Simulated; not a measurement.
**B (R-3m): Cu_B, q = 0**

How does the lattice of B (R-3m) respond to Cu_B at charge 0, and which states lie at the filling edge? The model is a cell of 96 host atoms with 1 B taken out and 1 Cu put in.

Method: plane-wave PAW DFT, PBEsol; relaxation and single points of a defect supercell.

**1. Set-up**

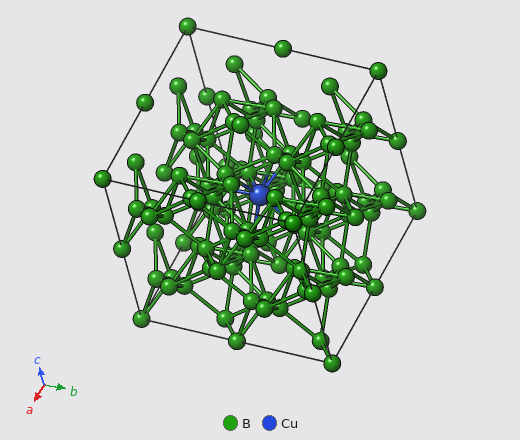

The starting structure, seen slightly off an axis (boron green, copper blue). Bonds to atoms that aren't drawn are left out. Some periodic images of atoms are drawn too.

The cell holds 96 atoms: 95 B and 1 Cu. Cell: a = 10.057 Å, b = 10.057 Å, c = 10.057 Å, α = 58.0°, β = 58.0°, γ = 58.0°. It derives from B (space group R-3m). Nearest the centre at fractional (0.611, 0.611, 0.315): Cu80 at 0.00 Å, B58 at 1.77 Å, B35 at 1.77 Å, B74 at 1.79 Å, B29 at 1.79 Å, B52 at 1.79 Å, B81 at 1.99 Å, B79 at 1.99 Å.

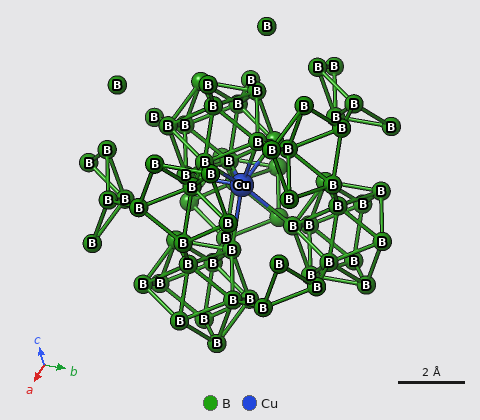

The atoms within 5 Å of the centre. Bonds to atoms that aren't drawn are left out.

Screening for the image-charge correction: ε∞ = (10.40, 10.40, 7.74), ε0 = (10.57, 10.57, 7.78), computed on the host (DFPT, PBEsol).

The cell's shortest repeat is 9.8 Å.

**2. Relaxation, PBEsol**

Random displacements of about 0.05 Å break the site symmetry at the start, so that the relaxation can reach a distorted minimum if there is one. Forces are taken at the zone centre alone.

File q0.relax/input.yaml:

```yaml
crystal:
  lattice:
    - [2.43825083, 1.40772477, 4.16655833]
    - [-2.43825083, 1.40772477, 4.16655833]
    - [0.0, -2.81544954, 4.16655833]
  atoms:
    - { symbol: B, position: [0.01061443, 0.65382878, 0.01061443] }
    - { symbol: B, position: [0.01061443, 0.01061443, 0.65382878] }
    - { symbol: B, position: [0.65382878, 0.01061443, 0.01061443] }
    - { symbol: B, position: [0.34617122, 0.98938557, 0.98938557] }
    - { symbol: B, position: [0.98938557, 0.34617122, 0.98938557] }
    - { symbol: B, position: [0.98938557, 0.98938557, 0.34617122] }
    - { symbol: B, position: [0.22158663, 0.62980954, 0.22158663] }
    - { symbol: B, position: [0.22158663, 0.22158663, 0.62980954] }
    - { symbol: B, position: [0.62980954, 0.22158663, 0.22158663] }
    - { symbol: B, position: [0.37019046, 0.77841337, 0.77841337] }
    - { symbol: B, position: [0.77841337, 0.37019046, 0.77841337] }
    - { symbol: B, position: [0.77841337, 0.77841337, 0.37019046] }
  supercell: [2, 2, 2]
  defects: [{ substitution: { at: 79, symbol: Cu } }]
basis:
  ecutwfc: 420
  xc_grid: 2
hamiltonian:
  xc: pbesol
kpoints:
  mp_grid: { grid: [1, 1, 1] }
scf:
  occupations: { method: fixed }
  max_iter: 100
output:
  forces: true
  charged_corrections: { epsilon: [10.4, 10.4, 7.74], static_epsilon: [10.57, 10.57, 7.78] }
relax:
  f_tol: 0.02
  max_steps: 80
  random_displacement: { amplitude: 0.05, seed: 9095 }
checkpoint:
  write: "../q0.relax.run"
  compress: false
  write_wavefunctions: true
  write_every: 100000
```

Run with:

```console
dft run input.yaml --threads 4 --pin off --max-ram 6594MiB --backend cpu --events-out ev --progress --plain --runs-dir out
```

Numbers of over 12 decimals in the logs are rounded to 6 here.

The program printed:

```text
[... repeated set-up lines and file paths are left out, and long positions are rounded to six places ...]
Engine: dft, aarch64-unknown-linux-gnu
Pseudopotentials: kind: paw
Pseudopotential: B, paw, valence charge 3, recommended cutoff 420 eV (normal), B.paw
Pseudopotential: Cu, paw, valence charge 19, recommended cutoff 420 eV (normal), Cu.paw
Functional definition: PBEsol
  exchange = pbesol_x
  correlation = pbesol_c
Crystal: 96 atoms, lattice volume = 686.459 Å³
Basis set: ecut = 420 eV, 13449 PW (Γ), exchange–correlation on 144×144×144 points (8 copies of the dense FFT grid, shifted against one another)
Bands: 248, of which v1, the nominal top of the filled ones, is band 152 counted from 1 (151 counted from 0)
Symmetry: 1 space group operations
k-points: 1
Non-local potential: B, projectors of the file, l = 0: 2, l = 1: 2, l = 2: 1
Non-local potential: Cu, projectors of the file, l = 0: 3, l = 1: 2, l = 2: 3, l = 3: 1
PAW form: soft (Blöchl's): semilocal exchange-correlation on the pseudo side does not see the compensation charge
PAW frozen core: B, regenerated for the run's functional, and the local potential with it (the file was generated under x = pbe(κ = 0.804, μ = 0.219515), c = pbe(β = 0.066725))
PAW frozen core: Cu, regenerated for the run's functional, and the local potential with it (the file was generated under x = pbe(κ = 0.804, μ = 0.219515), c = pbe(β = 0.066725))
PAW one-centre angular grid: B, 110 points (default); XC on 64 Gauss nodes
PAW one-centre angular grid: Cu, 590 points (default); XC on 64 Gauss nodes
Initial density: superposition of atomic densities (neutral atoms: chi_scale 0, normalization atom), corrected by the library's trained network
Initial wavefunctions: pseudopotential atomic-orbital guess
Functional: x = pbesol(κ = 0.804, μ = 0.123457), c = pbesol(β = 0.046)
SCF iter   1: F=—  HF=-21084.059653 eV  |F-HF|=—  |Δ(HF+E_count)|=         —  Δρ=1.02e-2  dr2=1.43e0  ethr=1.77e-3  ⟨swp⟩=5.0  Hψ=1003  notcnv=0  defer=93
preconditioner: auto → Resta (q_TF=auto, 2.382 Å⁻¹)  ε∞=4.8  [insulator: Δε(μ)=0.559 eV  Ē_g=12.478 eV  n_scr=168 (ndim 8)  ℏωp=24.4 eV  f_vac=0.000  ε∞_Penn≈4.8]
SCF iter   2: F=—  HF=-21083.853276 eV  |F-HF|=—  |Δ(HF+E_count)|=   2.06e-1  Δρ=9.51e-3  dr2=3.89e-1  ethr=4.71e-4  ⟨swp⟩=2.0  Hψ=409  notcnv=0  defer=93
SCF iter   3: F=—  HF=-21083.815807 eV  |F-HF|=—  |Δ(HF+E_count)|=   3.75e-2  Δρ=7.74e-3  dr2=3.68e-1  ethr=1.28e-4  ⟨swp⟩=3.0  Hψ=410  notcnv=0  defer=93
SCF iter   4: F=—  HF=-21083.750767 eV  |F-HF|=—  |Δ(HF+E_count)|=   6.50e-2  Δρ=1.52e-3  dr2=1.31e-2  ethr=1.21e-4  ⟨swp⟩=2.0  Hψ=410  notcnv=0  defer=94
SCF iter   5: F=—  HF=-21083.748012 eV  |F-HF|=—  |Δ(HF+E_count)|=   2.76e-3  Δρ=3.04e-4  dr2=5.87e-4  ethr=4.32e-6  ⟨swp⟩=2.0  Hψ=256  notcnv=0  defer=94
SCF iter   6: F=—  HF=-21083.748287 eV  |F-HF|=—  |Δ(HF+E_count)|=   2.75e-4  Δρ=1.44e-4  dr2=1.25e-4  ethr=1.93e-7  ⟨swp⟩=2.0  Hψ=311  notcnv=0  defer=88
SCF iter   7: F=-21083.748272 eV  HF=-21083.748272 eV  |F-HF|=1.79e-7  |Δ(HF+E_count)|=   1.53e-5  Δρ=3.86e-5  dr2=7.72e-6  ethr=3.29e-9  ⟨swp⟩=3.0  Hψ=793  notcnv=0
SCF 1 converged in 7 iterations: F = -21083.748272 eV  dr2 = 7.72e-6
  greatest PAW one-centre occupation: 1.000 electrons in one spin orbital (limit 2), on the Cu atom at site 79 (counted from 0), in its partial waves of l = 0
relax step   1: F+E_penalty+E_count = -21083.74827188 eV  Δ(F+E_penalty+E_count) = +0.000e0 eV  max|allowed force component| = 7.917e0 eV/Å  Δτ_max = 0.0000 Å  (7 SCF iters, dr2 threshold 1.00e-5 eV, accepted)
[... the SCF cycles and remarks between the steps are left out from here to the last step ...]
relax step   2: F+E_penalty+E_count = -21086.70108778 eV  Δ(F+E_penalty+E_count) = -2.953e0 eV  max|allowed force component| = 5.203e0 eV/Å  Δτ_max = 0.0800 Å  (7 SCF iters, dr2 threshold 1.00e-4 eV, accepted)
relax step   3: F+E_penalty+E_count = -21088.10569418 eV  Δ(F+E_penalty+E_count) = -1.405e0 eV  max|allowed force component| = 8.208e-1 eV/Å  Δτ_max = 0.2000 Å  (6 SCF iters, dr2 threshold 1.00e-4 eV, accepted)
relax step   4: F+E_penalty+E_count = -21088.42256065 eV  Δ(F+E_penalty+E_count) = -3.169e-1 eV  max|allowed force component| = 3.079e-1 eV/Å  Δτ_max = 0.0668 Å  (6 SCF iters, dr2 threshold 4.21e-5 eV, accepted)
relax step   5: F+E_penalty+E_count = -21088.45144068 eV  Δ(F+E_penalty+E_count) = -2.888e-2 eV  max|allowed force component| = 1.534e-1 eV/Å  Δτ_max = 0.0148 Å  (6 SCF iters, dr2 threshold 5.93e-6 eV, accepted)
relax step   6: F+E_penalty+E_count = -21088.44704727 eV  Δ(F+E_penalty+E_count) = +4.393e-3 eV  max|allowed force component| = 2.867e-1 eV/Å  Δτ_max = 0.0288 Å  (6 SCF iters, dr2 threshold 3.31e-6 eV, rejected (line search))
relax step   7: F+E_penalty+E_count = -21088.45705189 eV  Δ(F+E_penalty+E_count) = -5.611e-3 eV  max|allowed force component| = 6.719e-2 eV/Å  Δτ_max = 0.0142 Å  (7 SCF iters, accepted)
relax step   8: F+E_penalty+E_count = -21088.45836538 eV  Δ(F+E_penalty+E_count) = -1.313e-3 eV  max|allowed force component| = 2.034e-2 eV/Å  Δτ_max = 0.0117 Å  (5 SCF iters, dr2 threshold 8.66e-7 eV, accepted)
SCF iter   1: F=—  HF=-21088.458207 eV  |F-HF|=—  |Δ(HF+E_count)|=         —  Δρ=1.63e-4  dr2=1.66e-4  ethr=3.72e-7  ⟨swp⟩=4.0  Hψ=461  notcnv=0  defer=94
SCF iter   2: F=—  HF=-21088.458153 eV  |F-HF|=—  |Δ(HF+E_count)|=   5.46e-5  Δρ=7.78e-5  dr2=2.42e-5  ethr=5.46e-8  ⟨swp⟩=2.0  Hψ=405  notcnv=0  defer=88
SCF iter   3: F=—  HF=-21088.458498 eV  |F-HF|=—  |Δ(HF+E_count)|=   3.45e-4  Δρ=3.95e-5  dr2=7.13e-6  ethr=7.97e-9  ⟨swp⟩=2.0  Hψ=312  notcnv=0  defer=88
SCF iter   4: F=—  HF=-21088.458498 eV  |F-HF|=—  |Δ(HF+E_count)|=   2.77e-7  Δρ=4.42e-5  dr2=9.72e-6  ethr=2.34e-9  ⟨swp⟩=2.0  Hψ=312  notcnv=0  defer=88
SCF iter   5: F=—  HF=-21088.458497 eV  |F-HF|=—  |Δ(HF+E_count)|=   1.29e-6  Δρ=1.94e-5  dr2=1.86e-6  ethr=2.34e-9  ⟨swp⟩=2.0  Hψ=311  notcnv=0  defer=88
SCF iter   6: F=-21088.458497 eV  HF=-21088.458497 eV  |F-HF|=1.09e-7  |Δ(HF+E_count)|=   2.73e-7  Δρ=4.27e-6  dr2=9.48e-8  ethr=3.29e-11  ⟨swp⟩=3.0  Hψ=803  notcnv=0
SCF 9 converged in 6 iterations: F = -21088.458497 eV  dr2 = 9.48e-8
relax step   9: F+E_penalty+E_count = -21088.45849680 eV  Δ(F+E_penalty+E_count) = -1.314e-4 eV  max|allowed force component| = 8.973e-3 eV/Å  Δτ_max = 0.0025 Å  (6 SCF iters, accepted)
NSCF: frozen V_eff on 1 k-points
the band table was solved once a step of the walk had ended and its energy, with any forces and stress, was formed, with the checks that follow a solve (1362 applications of the Hamiltonian). They found nothing against the state; [...]
SCF converged after 6 iterations
Free energy (F): -21088.458497 eV
Harris-Foulkes:  -21088.458497 eV  (|F-HF|=1.09e-7)
Internal energy: -21088.458497 eV  (E = F + TS)
E sigma→0 (E₀):  -21088.458497 eV
Fermi energy:    9.705015 eV
--- Per-component energies (eV) ---
  E_band       = 300.969006
  E_kinetic    = 5062.701585
  E_local      = -9751.244236  (includes V_loc(G=0)·N_el)
  E_nonlocal   = 1465.834260
  E_hartree    = 4001.703293
  E_xc         = -3166.339053
  E_vxc        = -3784.586007  (∫ρ·V_xc dr)
  E_paw        = -8791.556407  (= ΣΔE_a)
  E_vpaw       = -695.175868  (= ΣTr[D̂ρ^β])
  E_aug_tail   = -0.000005  (compensation charges beyond the density's cutoff)
  E_ewald      = -9911.161676
  E_core_change = 1.603741  (= ΣΔE_core)
  E_smearing   = -0.000000  (= −TS)
  E_closure    = -0.000000  (closes the sum)
  Σ components = -21088.458497   (vs F -21088.458497, Δ=0.00e0)
--- Forces (eV/Å), atoms counted from 1 ---
  atom   1  B     -0.00007147     0.00252673    -0.00063041
  atom   2  B      0.00037613    -0.00009900    -0.00174143
  [... 26 atoms left out ...]
  atom  29  B     -0.00316257    -0.00134305     0.00829656
  [... 5 atoms left out ...]
  atom  35  B      0.00129941    -0.00031714    -0.00153000
  atom  36  B     -0.00084365    -0.00328635     0.00003707
  [... 15 atoms left out ...]
  atom  52  B      0.00169040    -0.00081727     0.00411541
  [... 5 atoms left out ...]
  atom  58  B     -0.00404448     0.00032840    -0.00064552
  [... 1 atom left out ...]
  atom  60  B      0.00114644    -0.00138661    -0.00131342
  [... 13 atoms left out ...]
  atom  74  B      0.00057206     0.00429071    -0.00263094
  [... 4 atoms left out ...]
  atom  79  B      0.00589215     0.00399028    -0.00777837
  atom  80  Cu    -0.00331093    -0.00499322     0.00759915
  atom  81  B     -0.00160096     0.00343211    -0.00897398
  [... 15 atoms left out ...]
  max |Σ_I F_I| component: 8.39e-5 eV/Å
--- Band table (eV) ---
  k-point 0: bands = ["-103.8999", "-61.6064", "-61.4749", "-61.1770", [... 240 left out ...] "18.9004", "18.9875", "19.0201", "19.0390"]
--- Relaxed structure (9 steps of the walk, 8 accepted, 0 SCFs on fresh bases) ---
  F+E_penalty+E_count = -21088.45849680 eV   max|allowed force component| = 8.973e-3 eV/Å
  atoms:
    - { symbol: B, position: [0.002949, 0.328508, 0.006333] }
    - { symbol: B, position: [0.005277, 0.006804, 0.324483] }
    [... 26 atoms left out ...]
    - { symbol: B, position: [0.483553, 0.668645, 0.517423] }
    [... 5 atoms left out ...]
    - { symbol: B, position: [0.378977, 0.685269, 0.395485] }
    - { symbol: B, position: [0.398391, 0.878581, 0.187257] }
    [... 15 atoms left out ...]
    - { symbol: B, position: [0.667153, 0.485003, 0.517490] }
    [... 5 atoms left out ...]
    - { symbol: B, position: [0.683807, 0.380335, 0.395548] }
    [... 1 atom left out ...]
    - { symbol: B, position: [0.876995, 0.399983, 0.187280] }
    [... 13 atoms left out ...]
    - { symbol: B, position: [0.498056, 0.499532, 0.333211] }
    [... 4 atoms left out ...]
    - { symbol: B, position: [0.625528, 0.820434, 0.091920] }
    - { symbol: Cu, position: [0.629206, 0.630476, 0.297530] }
    - { symbol: B, position: [0.818890, 0.627183, 0.091817] }
    [... 15 atoms left out ...]
```

Run time: 30 s. Hardware: 4 threads of Arm Neoverse V2, shared host; peak memory 0.94 GiB.

The steps of the relaxation:

```
step  energy less that of the first step (eV)  largest force component (eV/Å)
   1                                   0.0000                          7.9171
   2                                  -2.9528                          5.2026
   3                                  -4.3574                          0.8208
   4                                  -4.6743                          0.3079
   5                                  -4.7032                          0.1534
   6                                  -4.6988                          0.2867
   7                                  -4.7088                          0.0672
   8                                  -4.7101                          0.0203
   9                                  -4.7102                          0.0090
```

Relaxation step 6 was tried and not accepted.

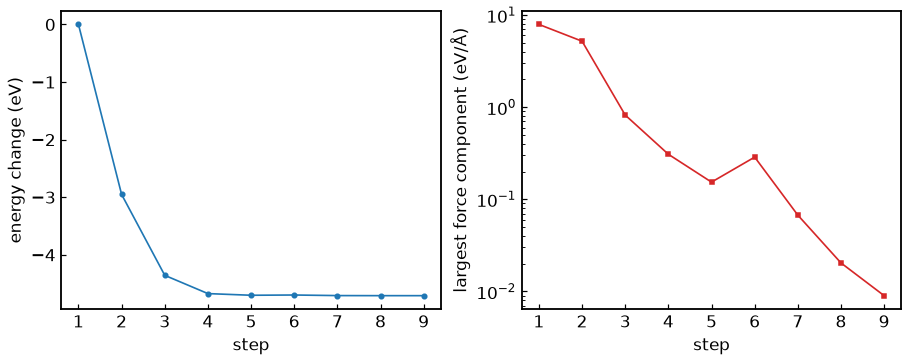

Energy and largest force along the relaxation.

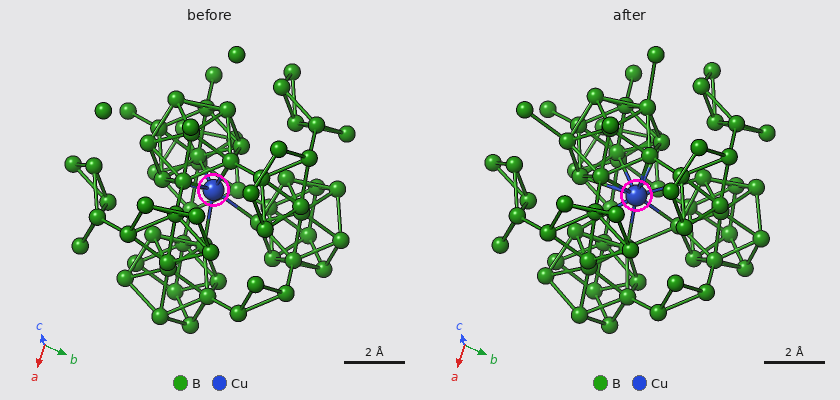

Before and after: the atoms that start within 5 Å of the centre. Cu80, which moves most, is ringed if it is among them. Bonds to atoms that aren't drawn are left out.

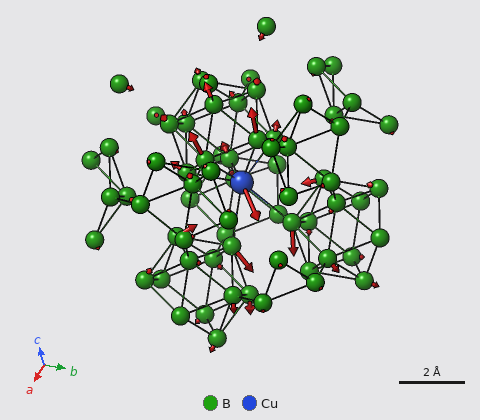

Displacements in the relaxation from the typed sites near the centre, exaggerated, the mean shift taken out; the longest in the cell stands for 0.27 Å. Bonds to atoms that aren't drawn are left out.

The atoms that moved most (Å, from the sites as typed, ahead of the random displacement, the mean shift of all atoms taken out):

```
atom      dx      dy      dz  length
Cu80   0.001   0.204   0.173   0.268
 B52   0.026  -0.173   0.061   0.185
 B29  -0.025  -0.173   0.060   0.185
 B81  -0.053   0.163   0.012   0.172
 B79   0.052   0.162   0.012   0.171
 B18   0.000  -0.109  -0.022   0.112
 B60  -0.105  -0.017   0.007   0.106
 B36   0.104  -0.017   0.007   0.106
```

The largest force component ends at 0.0090 eV/Å, within the tolerance of 0.02 eV/Å. The energy fell by 4.71 eV, counted from the randomly displaced start.

Neighbours of Cu80 at the end:

```
atom  distance (Å)
 B81         1.935
 B79         1.936
 B52         2.013
 B29         2.014
 B58         2.021
 B35         2.021
 B74         2.107
 B60         2.547
 B36         2.550
```

[end of part 1 of 2]

[Logs are printed without paths, hosts, clocks, repeated set-up lines and the standing remarks that a program may print on its own settings, such as how far it seeks lower states.]

[Hosts, paths, dates, database ids (printed as entryN), source tags and the programs' standing remarks are cut or masked in the printed files.]

[A defect's name tells the site on which it was built; relaxed atoms can leave that site.]

[For some hosts the program warned that the k-mesh of the response run may be too coarse for force constants and the static dielectric constant; such warnings are not shown here.]
